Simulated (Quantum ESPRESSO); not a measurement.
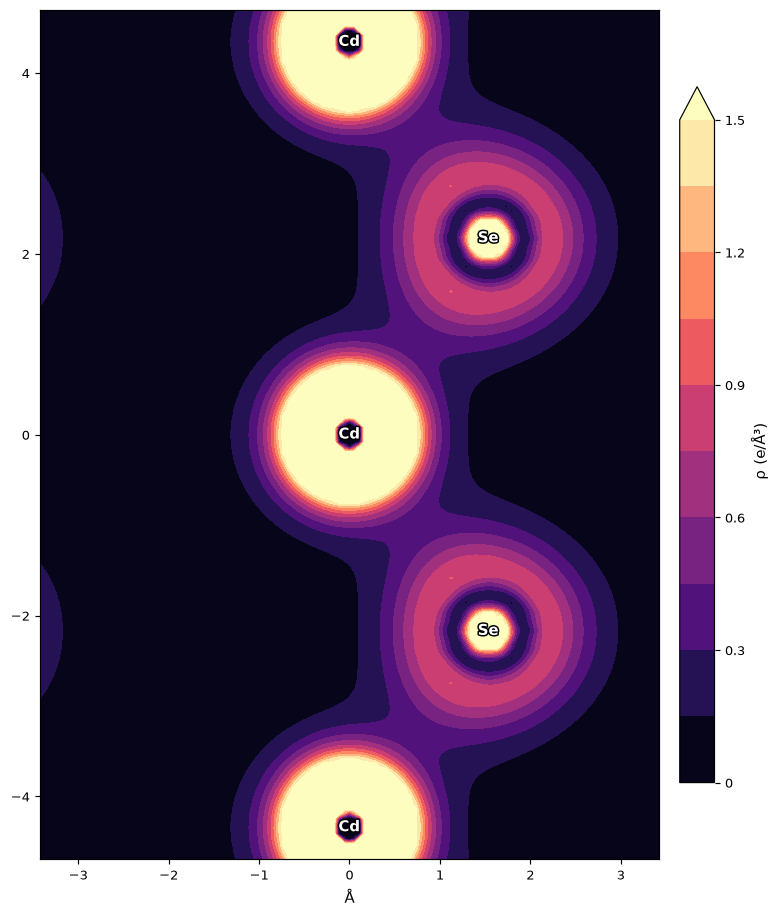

The picture shows: CdSe. Valence pseudo-density on the (101) plane of the conventional cell.

Space group F-43m; a structure from a database of computed crystals, not necessarily the ambient phase.

The calculation used Kohn-Sham DFT of a periodic cell, PBEsol, GBRV 1.5 PBEsol in Quantum ESPRESSO.

In a pseudopotential calculation such maps are meaningful between the atoms, not at the nuclei.

### Interpret the plot.

The plane passes through Cd and Se nuclei.
Cd–Se (2.66 Å): ρ is about 0.37 e/Å³ halfway.
Between the atoms the lowest density in this plane is 0.009 e/Å³.

### Does the calculation give a band gap?

It is gapped, with a Kohn–Sham gap of 0.40 eV on the k-point mesh, an upper bound to the gap of this method.

Cost: the PBEsol single point behind this (2 atoms in its input) needed 14 s of wall time on 2 MPI ranks of Arm Neoverse V2. The host was shared with other jobs. The version of Quantum ESPRESSO was 7.5.
